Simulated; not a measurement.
Run report: Ti$_{16}$BO$_{32}$, geometry relaxation (part 1 of 5)

The run: geometry relaxation of Ti$_{16}$BO$_{32}$ (defect cell, 49 atoms in the cell). Method and program: DFT PBE, scalar-relativistic, plane waves, PAW, spin-polarised.

The structure derives from a Materials Project entry.

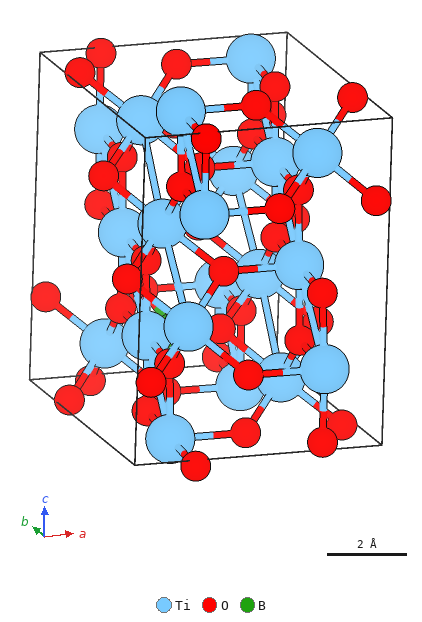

Figure 1. The structure as given in the input (ball-and-stick view of the cell of the calculation, seen slightly off an axis). An atom can appear more than once, as a periodic image.

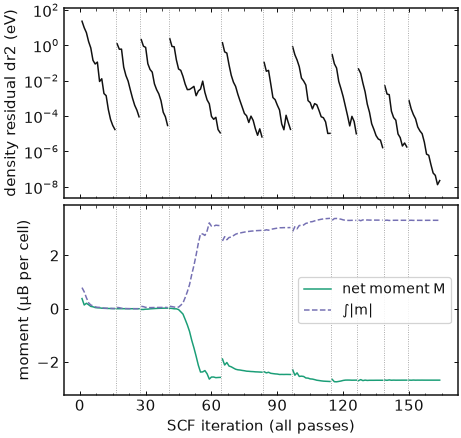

Figure 2. Convergence of the self-consistent field: density residual dr2 and magnetic moment against the SCF iteration. The dotted lines part the SCF passes of the relaxation: geometry steps, rejected trials and re-solves on a re-selected basis. The 11 passes take 11 to 24 iterations each, 164 in all. The net moment goes from 0.4 to −2.7 μB per cell.

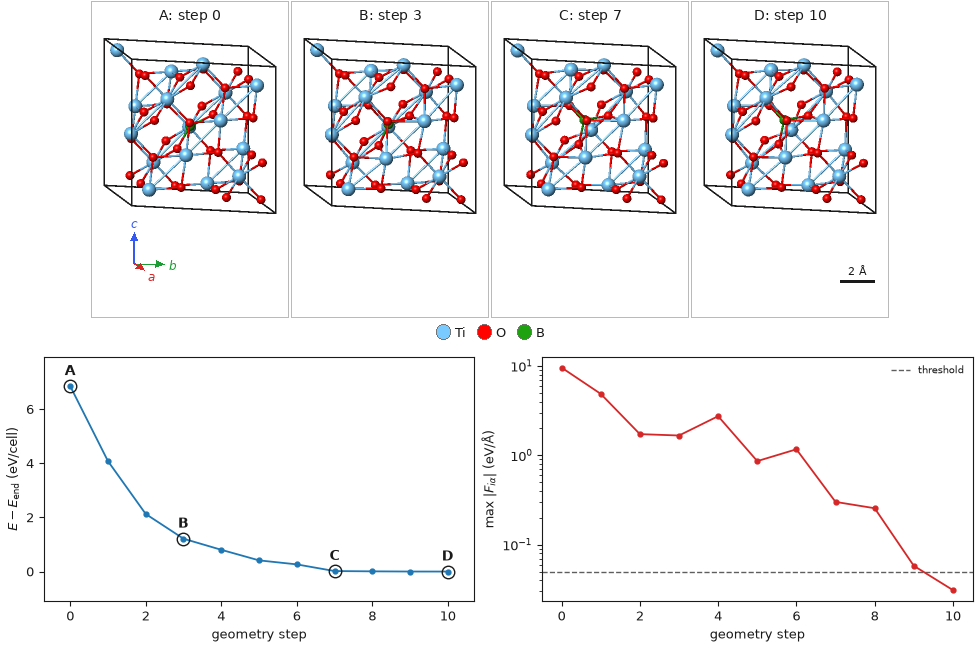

Figure 3. Frames of the relaxation (ball-and-stick view of the cell of the calculation (origin shifted), seen slightly off an axis) above the curves, on which the letters mark them (the first geometry is step 0 here and step 1 in the log).

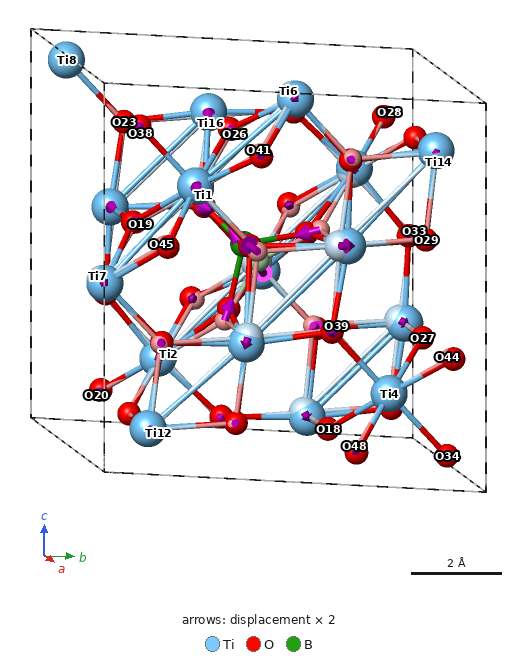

Figure 4. Start (faint) and end (solid) with the displacements as pink arrows, magnified 2 times (ball-and-stick view of the cell of the calculation (origin shifted), seen slightly off an axis). The energy falls by 6.849 eV per cell of the calculation in 10 geometry steps. Largest force component: 9.6 eV/Å at the start, 0.031 eV/Å at the end. The largest moves, 0.50 Å, are those of Ti5 and B49. By element the largest moves are B 0.50 Å, Ti 0.50 Å, O 0.45 Å. The lattice vectors keep their values. Distances before and after: O31–B49 2.250 → 1.451 Å, Ti5–O31 1.978 → 2.403 Å, O35–B49 1.804 → 1.449 Å, Ti9–O35 1.898 → 2.194 Å. New bonds form: O31–B49 (2.25 → 1.45 Å). Among the angles that change: O42–B49–O47 130.5° → 103.5°, Ti5–O47–B49 57.1° → 77.6°, Ti5–O42–B49 57.6° → 77.6°. (Atoms are counted from 1 in the order of the input.)

The input and output of the run follow.

**The input**
```yaml
crystal:
  lattice:
    - [0.0, 0.0, 6.574804]
    - [5.94632, -6.574738, 0.0]
    - [5.94632, 6.574738, 0.0]
  atoms:
    - { symbol: Ti, position: [0.754755, 0.625, 0.375] }
    - { symbol: Ti, position: [0.254755, 0.625, 0.875] }
    - { symbol: Ti, position: [0.254755, 0.125, 0.375] }
    - { symbol: Ti, position: [0.754755, 0.125, 0.875] }
    - { symbol: Ti, position: [0.2452338296, 0.8751781539, 0.128553506], spin: 0.5 }
    - { symbol: Ti, position: [0.745245, 0.875, 0.625] }
    - { symbol: Ti, position: [0.745245, 0.375, 0.125] }
    - { symbol: Ti, position: [0.245245, 0.375, 0.625] }
    - { symbol: Ti, position: [0.7555639803, -0.0040494489, 0.2484688514] }
    - { symbol: Ti, position: [0.25, 0.0, 0.75] }
    - { symbol: Ti, position: [0.25, 0.5, 0.25] }
    - { symbol: Ti, position: [0.75, 0.5, 0.75] }
    - { symbol: Ti, position: [0.25, 0.25, 0.0] }
    - { symbol: Ti, position: [0.75, 0.25, 0.5] }
    - { symbol: Ti, position: [0.7491589454, 0.7564891376, -0.0014195669] }
    - { symbol: Ti, position: [0.25, 0.75, 0.5] }
    - { symbol: O, position: [0.054918, 0.999926, 0.249926] }
    - { symbol: O, position: [0.554918, 0.999926, 0.749926] }
    - { symbol: O, position: [0.5496427353, 0.5028377749, 0.2521158299] }
    - { symbol: O, position: [0.054918, 0.499926, 0.749926] }
    - { symbol: O, position: [0.750384, 0.02745, 0.47255] }
    - { symbol: O, position: [0.2566320413, 0.0213736299, 0.9759865102] }
    - { symbol: O, position: [0.250384, 0.52745, 0.47255] }
    - { symbol: O, position: [0.750384, 0.52745, 0.97255] }
    - { symbol: O, position: [0.054919, 0.750074, 7.4e-05] }
    - { symbol: O, position: [0.5556321441, 0.7507992252, 0.5034221601] }
    - { symbol: O, position: [0.55492, 0.250074, 7.4e-05] }
    - { symbol: O, position: [0.05492, 0.250074, 0.500074] }
    - { symbol: O, position: [0.750383, 0.22255, 0.27745] }
    - { symbol: O, position: [0.250383, 0.22255, 0.77745] }
    - { symbol: O, position: [0.2379486876, 0.721764584, 0.2758341012] }
    - { symbol: O, position: [0.750382, 0.72255, 0.77745] }
    - { symbol: O, position: [0.249617, 0.27745, 0.22255] }
    - { symbol: O, position: [0.749617, 0.27745, 0.72255] }
    - { symbol: O, position: [0.7538225768, 0.7807769614, 0.2221901183], spin: 0.5 }
    - { symbol: O, position: [0.249618, 0.77745, 0.72255] }
    - { symbol: O, position: [0.249616, 0.47255, 0.02745] }
    - { symbol: O, position: [0.749616, 0.47255, 0.52745] }
    - { symbol: O, position: [0.7496293304, 0.9796135781, 0.0294609076] }
    - { symbol: O, position: [0.249616, 0.97255, 0.52745] }
    - { symbol: O, position: [0.94508, 0.749926, 0.499926] }
    - { symbol: O, position: [0.4470741136, 0.7535743309, 1.0007112696], spin: 0.5 }
    - { symbol: O, position: [0.445081, 0.249926, 0.499926] }
    - { symbol: O, position: [0.945081, 0.249926, 0.999926] }
    - { symbol: O, position: [0.945081, 0.500074, 0.250074] }
    - { symbol: O, position: [0.445081, 0.500074, 0.750074] }
    - { symbol: O, position: [0.4504127259, 0.0025892594, 0.2473471735], spin: 0.5 }
    - { symbol: O, position: [0.945082, 7.5e-05, 0.750074] }
    - { symbol: B, position: [0.5009203881, 0.8316809245, 0.1667102748], spin: 0.5 }
magnetization:
  spin_polarized: true
basis:
  ecutwfc: 420
  fft_grid_basis: typed
kpoints:
  mp_grid: { grid: [2, 2, 2] }
hamiltonian:
  xc: pbe
  pseudopotentials: { kind: paw }
scf:
  occupations: { method: gaussian, width: 0.05 }
output:
  forces: true
  stress: false
  eigenvalues: false
  bader: false
  write_density: false
  volumetric_format: npy
  populations: true
relax:
  adjacent_minimum: "off"
  max_steps: 30
  f_tol: 0.05
```

Launched with:
```bash
dft run input.yaml --threads 4 --pin off --max-ram 10240MiB --backend cpu --events-out ev --progress --plain --runs-dir out
```

**Log**
```
settings of this run that can trade accuracy for cost: output.eigenvalues: false. Do not mix this run's numbers with those of runs without the same settings; the input reference describes each key
Engine: dft, x86_64-unknown-linux-gnu
Pseudopotentials: kind: paw
Pseudopotential: Ti, paw, valence charge 12, recommended cutoff 420 eV (normal), Ti.paw
Pseudopotential: O, paw, valence charge 6, recommended cutoff 420 eV (normal), O.paw
Pseudopotential: B, paw, valence charge 3, recommended cutoff 420 eV (normal), B.paw
Functional definition: PBE
  parameter kappa = 0.804
  parameter beta = 0.06672455060314922
  exchange = pbe_x(kappa = kappa, mu = beta*pi^2/3)
  correlation = pbe_c(beta = beta)
Crystal: 49 atoms, lattice volume = 514.090 Å³
Basis set: ecut = 420 eV, 10071 PW (Γ), exchange–correlation on 90×120×120 points (8 copies of the dense FFT grid, shifted against one another)
Bands: 244, of which v1, the nominal top of the filled ones, is band 194 counted from 1 (193 counted from 0)
Symmetry: 1 space group operations
Space group: P1 (ITA 1), of the structure as read, at distance tolerance 8.0e-5 Å
Magnetic group: BNS 1.1 (UNI 1), of the structure as read, at distance tolerance 8.0e-5 Å
k-points: 8
Non-local potential: Ti, projectors of the file, l = 0: 3, l = 1: 2, l = 2: 3, l = 3: 1
Non-local potential: O, projectors of the file, l = 0: 2, l = 1: 2, l = 2: 1
Non-local potential: B, projectors of the file, l = 0: 2, l = 1: 2, l = 2: 1
PAW form: soft (Blöchl's): semilocal exchange-correlation on the pseudo side does not see the compensation charge
PAW one-centre angular grid: Ti, 590 points (default); XC on 64 Gauss nodes
PAW one-centre angular grid: O, 110 points (default); XC on 64 Gauss nodes
PAW one-centre angular grid: B, 110 points (default); XC on 64 Gauss nodes
Initial density: superposition of atomic densities (chi_scale 0.1, normalization cell, long waves kept (reshape's long-wave potential 0.13 eV rms))
Starting moments: Σ|m| = 2.5 μB on 5 of 49 sites
Initial wavefunctions: pseudopotential atomic-orbital guess
Functional: x = pbe(κ = 0.804, μ = 0.2195149727645171), c = pbe(β = 0.06672455060314922)
SCF iter   1: F=—  HF=-58360.030328 eV  |F-HF|=—  |Δ(HF+E_count)|=         —  Δρ=3.55e-2 (↑3.55e-2 ↓3.25e-2)  dr2=2.26e1  dr2_m=5.00e-1  M=0.382 μB ∫|m|=0.793 μB  β_m=0.30  ethr=3.10e-3  ⟨swp⟩=4.4  Hψ=14447  notcnv=0  defer=45
Mixer restart at iter 1: flushing history
preconditioner: auto → Resta (q_TF=auto, 2.602 Å⁻¹)  ε∞=8.5  [insulator: Δε(μ)=0.060 eV  Ē_g=9.630 eV  σ=0.050 eV  W_gap=0.55  n_scr=156 (ndim 8)  ℏωp=26.4 eV  f_vac=0.000  D(μ)=7.91/eV (n_scr^D=38)  ε∞_Penn≈8.5]
spin=Collinear: Resta preconditioning applied to the charge; magnetization (m = ρ↑ − ρ↓) channel mixes plain (no charge-response kernel on spin).
SCF iter   2: F=—  HF=-58360.732592 eV  |F-HF|=—  |Δ(HF+E_count)|=   7.02e-1  Δρ=2.34e-2 (↑2.27e-2 ↓2.34e-2)  dr2=9.73e0  dr2_m=3.12e-1  M=0.141 μB ∫|m|=0.635 μB  β_m=0.45  ethr=3.10e-3  ⟨swp⟩=3.0  Hψ=6583  notcnv=0  defer=647
preconditioner: auto → Kerker (q_TF=auto, 2.602 Å⁻¹)  [metal: Δε(μ)=0.025 eV  Ē_g=9.466 eV  σ=0.050 eV  W_gap=0.26  n_scr=156 (ndim 8)  ℏωp=26.4 eV  f_vac=0.000  D(μ)=14.16/eV (n_scr^D=96)]
spin=Collinear: Kerker preconditioning applied to the charge; magnetization (m = ρ↑ − ρ↓) channel mixes plain (no charge-response kernel on spin).
SCF iter   3: F=—  HF=-58365.341454 eV  |F-HF|=—  |Δ(HF+E_count)|=    4.61e0  Δρ=1.60e-2 (↑1.40e-2 ↓1.60e-2)  dr2=5.13e0  dr2_m=9.69e-2  M=0.205 μB ∫|m|=0.414 μB  β_m=0.61  ethr=2.51e-3  ⟨swp⟩=2.1  Hψ=4738  notcnv=0  defer=660
SCF iter   4: F=—  HF=-58367.629553 eV  |F-HF|=—  |Δ(HF+E_count)|=    2.29e0  Δρ=7.24e-3 (↑7.02e-3 ↓7.24e-3)  dr2=1.61e0  dr2_m=7.64e-3  M=0.150 μB ∫|m|=0.224 μB  β_m=0.65  ethr=1.33e-3  ⟨swp⟩=2.0  Hψ=6411  notcnv=0  defer=669
SCF iter   5: F=—  HF=-58367.474639 eV  |F-HF|=—  |Δ(HF+E_count)|=   1.55e-1  Δρ=5.00e-3 (↑5.00e-3 ↓4.66e-3)  dr2=6.99e-1  dr2_m=9.27e-4  M=0.088 μB ∫|m|=0.139 μB  β_m=0.61  ethr=4.16e-4  ⟨swp⟩=2.4  Hψ=7500  notcnv=0  defer=669
SCF iter   6: F=—  HF=-58367.544020 eV  |F-HF|=—  |Δ(HF+E_count)|=   6.94e-2  Δρ=2.15e-3 (↑2.15e-3 ↓1.92e-3)  dr2=1.40e-1  dr2_m=3.63e-4  M=0.073 μB ∫|m|=0.111 μB  β_m=0.69  ethr=1.81e-4  ⟨swp⟩=2.0  Hψ=5563  notcnv=0  defer=669
SCF iter   7: F=—  HF=-58367.598799 eV  |F-HF|=—  |Δ(HF+E_count)|=         —  Δρ=1.80e-3 (↑1.80e-3 ↓1.64e-3)  dr2=8.66e-2  dr2_m=2.37e-4  M=0.044 μB ∫|m|=0.070 μB  β_m=0.69  ethr=3.63e-5  ⟨swp⟩=2.0  Hψ=6899  notcnv=0  defer=669
Mixer restart at iter 7: flushing history
SCF iter   8: F=—  HF=-58367.610160 eV  |F-HF|=—  |Δ(HF+E_count)|=   1.14e-2  Δρ=1.92e-3 (↑1.92e-3 ↓1.85e-3)  dr2=1.11e-1  dr2_m=1.03e-4  M=0.035 μB ∫|m|=0.054 μB  β_m=0.54  ethr=2.24e-5  ⟨swp⟩=2.0  Hψ=7135  notcnv=0  defer=669
SCF iter   9: F=—  HF=-58367.600609 eV  |F-HF|=—  |Δ(HF+E_count)|=   9.55e-3  Δρ=5.37e-4 (↑5.37e-4 ↓4.72e-4)  dr2=8.92e-3  dr2_m=7.46e-5  M=0.032 μB ∫|m|=0.050 μB  β_m=0.77  ethr=2.24e-5  ⟨swp⟩=2.0  Hψ=6810  notcnv=0  defer=669
SCF iter  10: F=—  HF=-58367.598578 eV  |F-HF|=—  |Δ(HF+E_count)|=   2.03e-3  Δρ=5.46e-4 (↑5.26e-4 ↓5.46e-4)  dr2=1.27e-2  dr2_m=5.27e-6  M=0.021 μB ∫|m|=0.031 μB  β_m=0.77  ethr=2.31e-6  ⟨swp⟩=2.0  Hψ=6947  notcnv=0  defer=669
SCF iter  11: F=—  HF=-58367.598040 eV  |F-HF|=—  |Δ(HF+E_count)|=   5.38e-4  Δρ=2.16e-4 (↑2.16e-4 ↓2.09e-4)  dr2=1.86e-3  dr2_m=2.48e-6  M=0.016 μB ∫|m|=0.023 μB  β_m=0.76  ethr=2.31e-6  ⟨swp⟩=2.1  Hψ=5362  notcnv=0  defer=664
SCF iter  12: F=—  HF=-58367.598060 eV  |F-HF|=—  |Δ(HF+E_count)|=   2.03e-5  Δρ=1.94e-4 (↑1.79e-4 ↓1.94e-4)  dr2=1.41e-3  dr2_m=1.31e-6  M=0.013 μB ∫|m|=0.018 μB  β_m=0.66  ethr=4.80e-7  ⟨swp⟩=2.1  Hψ=5452  notcnv=0  defer=659
SCF iter  13: F=—  HF=-58367.597982 eV  |F-HF|=—  |Δ(HF+E_count)|=   7.85e-5  Δρ=7.69e-5 (↑7.26e-5 ↓7.69e-5)  dr2=2.31e-4  dr2_m=8.66e-7  M=0.010 μB ∫|m|=0.014 μB  β_m=0.62  ethr=3.64e-7  ⟨swp⟩=1.8  Hψ=4154  notcnv=0  defer=658
SCF iter  14: F=—  HF=-58367.597975 eV  |F-HF|=—  |Δ(HF+E_count)|=   6.45e-6  Δρ=4.01e-5 (↑2.81e-5 ↓4.01e-5)  dr2=6.41e-5  dr2_m=6.34e-7  M=0.008 μB ∫|m|=0.012 μB  β_m=0.62  ethr=5.98e-8  ⟨swp⟩=2.1  Hψ=5500  notcnv=0  defer=658
SCF iter  15: F=—  HF=-58367.597979 eV  |F-HF|=—  |Δ(HF+E_count)|=   3.15e-6  Δρ=2.13e-5 (↑2.13e-5 ↓1.98e-5)  dr2=2.93e-5  dr2_m=3.94e-7  M=0.006 μB ∫|m|=0.009 μB  β_m=0.81  ethr=1.61e-8  ⟨swp⟩=1.0  Hψ=10730  notcnv=0
SCF iter  16: F=-58367.597964 eV  HF=-58367.597979 eV  |F-HF|=1.46e-5  |Δ(HF+E_count)|=   2.74e-7  Δρ=1.86e-5 (↑1.86e-5 ↓1.82e-5)  dr2=1.72e-5  dr2_m=1.76e-7  M=0.005 μB ∫|m|=0.007 μB  ethr=7.56e-9  ⟨swp⟩=3.0  Hψ=8157  notcnv=0
WARN: the starting moments were not kept: the SCF closed with an absolute magnetisation of 6.5e-3 μB, where they sum to 2.5 μB in size (5 sites). That is at most 0.1 of that sum. Measured as dr2_m measures the in/out step, that magnetisation stands 2.6e-6 eV from none, at or under the dr2_threshold of 6.3e-5 eV: it is no larger than a step whose dr2_m would equal this threshold. The system may hold no moment; this SCF shows only that its start led to no more than that. To try another start: raise the starting moments (crystal.atoms[].spin, magnetization.per_species, magnetization.initial_magnetization, or on a non-collinear deck that types none of these the spinor_matrix: blocks that start its atoms; where the total moment is fixed, keep their sum and leave initial_magnetization as it is; typed ones take the place of any that the run laid by itself, positive ones on a crystal's lanthanoids without a Hubbard term where scf.initial_density.shell_occupations: [] is typed) or, if the notice of its spin-set hold's release reads "site moments contracting" or "site moments show no strong build", lengthen the hold (scf.mixing.spin_hold: { on: { confirm: 4 } }). Each may lead to a state that holds a moment. A second SCF, from the converged charge density, with the starting moments and any scf.initial_density.shell_occupations laid on it anew, would have followed, and was not run: the deck does not ask for one (magnetization.retry_lost_moments is false, the default). To let it run, set magnetization.retry_lost_moments: true and run the deck again, where that key's refused combinations let it; where memory then withholds it, that run's warning says so.
SCF 1 converged in 16 iterations: F = -58367.597964 eV  dr2 = 1.72e-5
  greatest PAW one-centre occupation: 0.999 electrons in one spin orbital (limit 2), on the Ti atom at site 5 (counted from 0), in its partial waves of l = 0
relax step   1: F+E_penalty+E_count = -58367.59796421 eV  Δ(F+E_penalty+E_count) = +0.000e0 eV  max|allowed force component| = 9.574e0 eV/Å  Δτ_max = 0.0000 Å  (16 SCF iters, dr2 threshold 6.25e-5 eV, accepted)
Initial density: handed on by an earlier stage of this run
Starting moments: Σ|m| = 2.5 μB on 5 of 49 sites; this step starts from the density that it was given
Initial wavefunctions: those handed on with the density
iter 1 solved again at ethr=3.17e-4 eV; its pass at ethr=3.10e-3 eV (dr2=1.22e0 eV) is discarded
```

The run behind this (49 atoms in its input) took 13 min of wall time on 4 threads of Intel Xeon Platinum 8259CL (Skylake/Cascade Lake), with a peak memory of 3.7 GiB. The host was shared, so the time is rough. The program was a development build.
